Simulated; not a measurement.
# SrRh2: single-point calculation

The run: single-point calculation of SrRh2 (Fd-3m, 6 atoms in the cell). Method and program: DFT, PBE, plane waves, PAW, no spin polarisation.

The structure derives from an entry of the Crystallography Open Database. Figures and captions count atoms from 1; the log counts them from 0 in places.

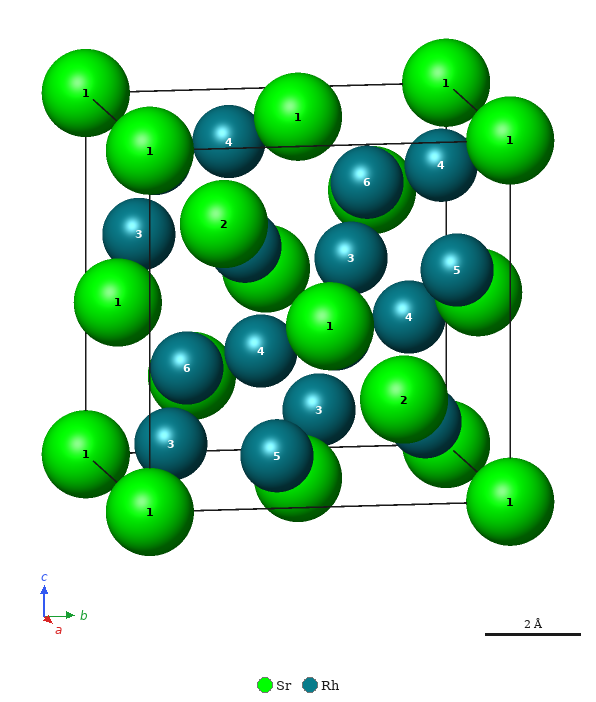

*The structure as given in the input (spheres-only view of the cell 4 times as large as that of the calculation, set on its symmetry axes, seen slightly off an axis; atoms are numbered from 1 in the order of the input).*

### Key numbers

| quantity | value |
| --- | --- |
| outcome | converged |
| space group (tolerance 0.01 Å) | Fd-3m (227) |
| electrons treated | 88 |
| free energy | −32701.5567 eV |
| Fermi energy | 14.876 eV |
| gap on the k-point mesh | none (metallic) |
| pressure | 0.00 GPa |
| largest force (length of the vector) | under 0.001 eV/Å |
| hardware | 1 thread of Arm Neoverse N1, 60 GiB of memory available, shared host |
| wall time | 76 s |
| peak memory | 0.59 GiB |

### Remarks

These settings are looser than, or depart from, a standard set-up, so the numbers are not reference values for this system. Results for this metal are sensitive to the k-point mesh.

### Input
```yaml
crystal:
  lattice:
    - [0.0, 3.8825045668, 3.8825045668]
    - [3.8825045668, 0.0, 3.8825045668]
    - [3.8825045668, 3.8825045668, 0.0]
  atoms:
    - { symbol: Sr, position: [0.0, 0.0, 0.0] }
    - { symbol: Sr, position: [0.25, 0.25, 0.25] }
    - { symbol: Rh, position: [0.625, 0.625, 0.625] }
    - { symbol: Rh, position: [0.125, 0.625, 0.625] }
    - { symbol: Rh, position: [0.625, 0.625, 0.125] }
    - { symbol: Rh, position: [0.625, 0.125, 0.625] }
basis:
  ecutwfc: 420
kpoints:
  mp_grid: { grid: [4, 4, 4] }
  band_path:
    path:
      - [[0.0, 0.0, 0.0], [0.5, 0.0, 0.5], [0.625, 0.25, 0.625]]
      - [[0.375, 0.375, 0.75], [0.0, 0.0, 0.0], [0.5, 0.5, 0.5], [0.5, 0.25, 0.75], [0.5, 0.0, 0.5]]
    npoints: 14
hamiltonian:
  xc: pbe
scf:
  occupations: { method: fermi_dirac, width: 0.15 }
  n_extra_bands: 15
output:
  forces: true
  stress: true
  eigenvalues: true
  populations: true
  dos: { projected: true, de: 0.02, nscf_kmesh: { grid: [6, 6, 6] } }
  bader: true
  write_density: true
  write_potential: true
  elf: true
  volumetric_format: npy
```

Launched with:
```bash
dft run input.yaml --threads 1 --pin off --max-ram 2560MiB --backend cpu --events-out ev --progress --plain --runs-dir out
```

### Log
```
scf.n_extra_bands = 15 over 44 filled bands (N_el = 88.0): the run solves 59 bands
Engine: dft, aarch64-unknown-linux-gnu
Pseudopotentials: kind: paw
Pseudopotential: Sr, paw, valence charge 10, recommended cutoff 420 eV (normal), Sr.paw
Pseudopotential: Rh, paw, valence charge 17, recommended cutoff 420 eV (normal), Rh.paw
Functional definition: PBE
  parameter kappa = 0.804
  parameter beta = 0.06672455060314922
  exchange = pbe_x(kappa = kappa, mu = beta*pi^2/3)
  correlation = pbe_c(beta = beta)
Crystal: 6 atoms, lattice volume = 117.049 Å³
Basis set: ecut = 420 eV, 2277 PW (Γ), exchange–correlation on 80×80×80 points (8 copies of the dense FFT grid, shifted against one another)
Bands: 59, of which v1, the nominal top of the filled ones, is band 44 counted from 1 (43 counted from 0)
Symmetry: 48 space group operations
Space group: Fd-3m (ITA 227), of the structure as read, at distance tolerance 4.9e-5 Å
k-points: 8 of 64
Non-local potential: Sr, projectors of the file, l = 0: 3, l = 1: 2, l = 2: 2
Non-local potential: Rh, projectors of the file, l = 0: 3, l = 1: 2, l = 2: 2, l = 3: 1
PAW form: soft (Blöchl's): semilocal exchange-correlation on the pseudo side does not see the compensation charge
PAW one-centre angular grid: Sr, 110 points (default); XC on 64 Gauss nodes
PAW one-centre angular grid: Rh, 590 points (default); XC on 64 Gauss nodes
Initial density: superposition of atomic densities (neutral atoms: chi_scale 0, normalization atom), corrected by the library's trained network
Initial wavefunctions: pseudopotential atomic-orbital guess
Functional: x = pbe(κ = 0.804, μ = 0.2195149727645171), c = pbe(β = 0.06672455060314922)
SCF iter   1: F=—  HF=-32701.570490 eV  |F-HF|=—  |Δ(HF+E_count)|=         —  Δρ=1.47e-2  dr2=2.19e-1  ethr=1.77e-3  ⟨swp⟩=8.1  Hψ=2216  notcnv=0  defer=10
preconditioner: auto → Kerker (q_TF=auto, 2.602 Å⁻¹)  [metal: Δε(μ)=0.146 eV  Ē_g=9.711 eV  σ=0.150 eV  W_gap=0.24  n_scr=26 (ndim 8)  ℏωp=24.8 eV  f_vac=0.000  D(μ)=7.05/eV (n_scr^D=64)]
SCF iter   2: F=—  HF=-32701.557616 eV  |F-HF|=—  |Δ(HF+E_count)|=   1.29e-2  Δρ=5.41e-3  dr2=1.67e-2  ethr=2.49e-4  ⟨swp⟩=1.1  Hψ=545  notcnv=0  defer=10
SCF iter   3: F=—  HF=-32701.556595 eV  |F-HF|=—  |Δ(HF+E_count)|=   1.02e-3  Δρ=1.45e-3  dr2=1.47e-3  ethr=1.90e-5  ⟨swp⟩=1.1  Hψ=460  notcnv=0  defer=10
SCF iter   4: F=—  HF=-32701.556652 eV  |F-HF|=—  |Δ(HF+E_count)|=   5.72e-5  Δρ=2.60e-4  dr2=2.30e-5  ethr=1.67e-6  ⟨swp⟩=2.0  Hψ=572  notcnv=0  defer=10
SCF iter   5: F=—  HF=-32701.556662 eV  |F-HF|=—  |Δ(HF+E_count)|=   9.71e-6  Δρ=5.82e-5  dr2=5.09e-6  ethr=2.61e-8  ⟨swp⟩=2.0  Hψ=811  notcnv=0  defer=10
SCF iter   6: F=—  HF=-32701.556662 eV  |F-HF|=—  |Δ(HF+E_count)|=   2.70e-7  Δρ=1.18e-5  dr2=3.28e-7  ethr=5.79e-9  ⟨swp⟩=2.2  Hψ=636  notcnv=0  defer=10
SCF iter   7: F=—  HF=-32701.556662 eV  |F-HF|=—  |Δ(HF+E_count)|=   3.75e-8  Δρ=6.96e-6  dr2=1.60e-7  ethr=1.14e-10  ⟨swp⟩=15.4  Hψ=3326  notcnv=0
SCF iter   8: F=-32701.556662 eV  HF=-32701.556662 eV  |F-HF|=5.48e-9  |Δ(HF+E_count)|=   2.94e-8  Δρ=1.88e-6  dr2=7.52e-9  ethr=1.14e-10  ⟨swp⟩=8.5  Hψ=2550  notcnv=0
SCF 1 converged in 8 iterations: F = -32701.556662 eV  dr2 = 7.52e-9
  greatest PAW one-centre occupation: 1.000 electrons in one spin orbital (limit 2), on the Rh atom at site 4 (counted from 0), in its partial waves of l = 0
NSCF: frozen V_eff on 86 k-points
NSCF: frozen V_eff on 16 k-points
SCF converged after 8 iterations
Free energy (F): -32701.556662 eV
Harris-Foulkes:  -32701.556662 eV  (|F-HF|=5.48e-9)
Internal energy: -32701.017402 eV  (E = F + TS)
E sigma→0 (E₀):  -32701.287032 eV
Entropy (-TS):   -0.539259 eV (-89.877 meV/atom)
Fermi energy:    14.876073 eV
--- Per-component energies (eV) ---
  E_band       = -822.480550
  E_kinetic    = 2788.760475
  E_local      = -10081.539327  (includes V_loc(G=0)·N_el)
  E_nonlocal   = 1831.876448
  E_hartree    = 3624.110933
  E_xc         = -1234.051440
  E_vxc        = -1437.873335  (∫ρ·V_xc dr)
  E_paw        = -19740.720508  (= ΣΔE_a)
  E_vpaw       = -1171.926795  (= ΣTr[D̂ρ^β])
  E_aug_tail   = 0.003511  (compensation charges beyond the density's cutoff)
  E_ewald      = -9889.457494
  E_smearing   = -0.539259  (= −TS)
  E_closure    = 0.000000  (closes the sum)
  Σ components = -32701.556662   (vs F -32701.556662, Δ=0.00e0)
--- Forces (eV/Å), atoms counted from 1 ---
  atom   1  Sr    -0.00000000     0.00000000     0.00000000
  atom   2  Sr    -0.00000000     0.00000000     0.00000000
  atom   3  Rh     0.00000000    -0.00000000     0.00000000
  atom   4  Rh     0.00000000    -0.00000000     0.00000000
  atom   5  Rh     0.00000000    -0.00000000    -0.00000000
  atom   6  Rh     0.00000000     0.00000000    -0.00000000
  max |Σ_I F_I| component: 1.01e-18 eV/Å
--- Stress (GPa, compression-positive) ---
       -0.004613       0.000000      -0.000000
        0.000000      -0.004613      -0.000000
        0.000000      -0.000000      -0.004613
  P = ⅓ Tr σ = -0.0046 GPa (-0.046 kbar)
--- Band table (eV; the first three rows and the last of 8) ---
  k-point 0: bands = ["-62.9092", "-62.8508", "-62.8508", "-62.8508", "-31.2709", "-30.9261", "-30.9261", "-30.9261", "-30.7516", "-30.7516", "-30.6419", "-30.6419", "-30.6419", "-30.5780", "-30.5780", "-30.5780", "-19.4965", "-19.3085", "-1.8228", "-1.8228", "-1.8228", "-1.3372", "-1.3372", "-1.3372", "9.1129", "10.6367", "11.0436", "11.0436", "11.0436", "11.9005", "11.9005", "12.4081", "12.4081", "12.4081", "14.3872", "14.3872", "14.3872", "14.4573", "14.4573", "14.4573", "14.5315", "14.5315", "15.9992", "15.9992", "16.2230", "16.2230", "16.2230", "16.6041", "16.6041", "16.6041", "17.0582", "19.0109", "19.0109", "19.0109", "22.8479", "22.8479", "23.5661", "24.0808", "24.0808"]
  k-point 1: bands = ["-62.9031", "-62.8570", "-62.8508", "-62.8508", "-31.2273", "-30.9324", "-30.9109", "-30.9109", "-30.7400", "-30.7400", "-30.6822", "-30.6503", "-30.6503", "-30.5973", "-30.5973", "-30.5780", "-19.4759", "-19.3286", "-1.8457", "-1.8457", "-1.8246", "-1.3524", "-1.3091", "-1.3091", "9.6179", "11.0582", "11.2509", "11.2950", "11.2950", "12.0787", "12.0787", "12.1903", "12.5125", "12.5125", "13.7629", "13.9323", "13.9323", "14.1284", "14.1284", "14.4216", "14.4839", "14.4839", "14.9780", "14.9780", "15.0162", "16.2229", "16.7174", "16.9912", "16.9912", "17.5463", "17.5463", "18.7163", "18.7163", "19.9682", "22.3821", "22.3821", "23.1829", "24.1174", "24.2265"]
  k-point 2: bands = ["-62.8946", "-62.8655", "-62.8508", "-62.8508", "-31.1729", "-30.9447", "-30.8950", "-30.8950", "-30.7272", "-30.7102", "-30.7102", "-30.6814", "-30.6814", "-30.6127", "-30.6127", "-30.5780", "-19.4476", "-19.3564", "-1.8658", "-1.8658", "-1.8582", "-1.3303", "-1.2839", "-1.2839", "10.1914", "11.5191", "11.5374", "11.5374", "11.9622", "12.2253", "12.5484", "12.5484", "12.9160", "12.9706", "12.9706", "13.0250", "13.1142", "13.1142", "13.4260", "13.4260", "14.3866", "14.4018", "14.4018", "14.6871", "14.6871", "16.2227", "17.1910", "17.5754", "17.5754", "18.1395", "18.1395", "18.4302", "18.4302", "19.4816", "22.2485", "22.2485", "22.3578", "23.1916", "23.1916"]
  k-point 7: bands = ["-62.8801", "-62.8801", "-62.8508", "-62.8508", "-31.0658", "-31.0658", "-30.8601", "-30.8601", "-30.7341", "-30.7341", "-30.6947", "-30.6947", "-30.6413", "-30.6413", "-30.6165", "-30.6165", "-19.4018", "-19.4018", "-1.9446", "-1.9446", "-1.5834", "-1.5834", "-1.2154", "-1.2154", "11.2317", "11.2317", "11.8342", "11.8342", "12.1564", "12.1564", "12.2653", "12.2653", "12.9153", "12.9153", "12.9463", "12.9463", "13.3910", "13.3910", "13.4239", "13.4239", "14.1385", "14.1385", "14.1507", "14.1507", "14.9673", "14.9673", "16.2874", "16.2874", "18.5369", "18.5369", "18.8236", "18.8236", "20.0190", "20.0190", "21.3428", "21.3428", "21.5817", "21.5817", "24.5483"]
--- Löwdin populations: 6 sites ---
  site symbol       q [e]
     0     Sr      8.5291
     1     Sr      8.5291
     2     Rh     17.4736
     3     Rh     17.4736
     4     Rh     17.4736
     5     Rh     17.4736
  spilling = 0.011900 (of n_electrons = 88.000000)
--- Bader charges: 6 sites ---
  site symbol  charge [e]  shift [e]
     0     Sr      1.2307     0.0000
     1     Sr      1.2307     0.0000
     2     Rh     -0.6154     0.0000
     3     Rh     -0.6154     0.0000
     4     Rh     -0.6154     0.0000
     5     Rh     -0.6154     0.0000
  estimated error of the sums over rays = 1.8e-4 e
```

### File bader_charges.tsv
```
# site	symbol	x_ang	y_ang	z_ang	partial_charge_e	electrons	volume_ang3	relative_density_drop	shared_charge_e	partial_wave_shift_e
# quadrature_error_electrons = 1.8e-4
0	Sr	0.0000	0.0000	0.0000	1.23073	36.76927	17.10	-	1.23073	0.00000
1	Sr	1.9413	1.9413	1.9413	1.23073	36.76927	17.10	-	1.23073	0.00000
2	Rh	4.8531	4.8531	4.8531	-0.61536	45.61536	20.71	-	-0.61536	0.00000
3	Rh	4.8531	2.9119	2.9119	-0.61536	45.61536	20.71	-	-0.61536	0.00000
4	Rh	2.9119	2.9119	4.8531	-0.61537	45.61537	20.71	-	-0.61537	0.00000
5	Rh	2.9119	4.8531	2.9119	-0.61537	45.61537	20.71	-	-0.61537	0.00000
```
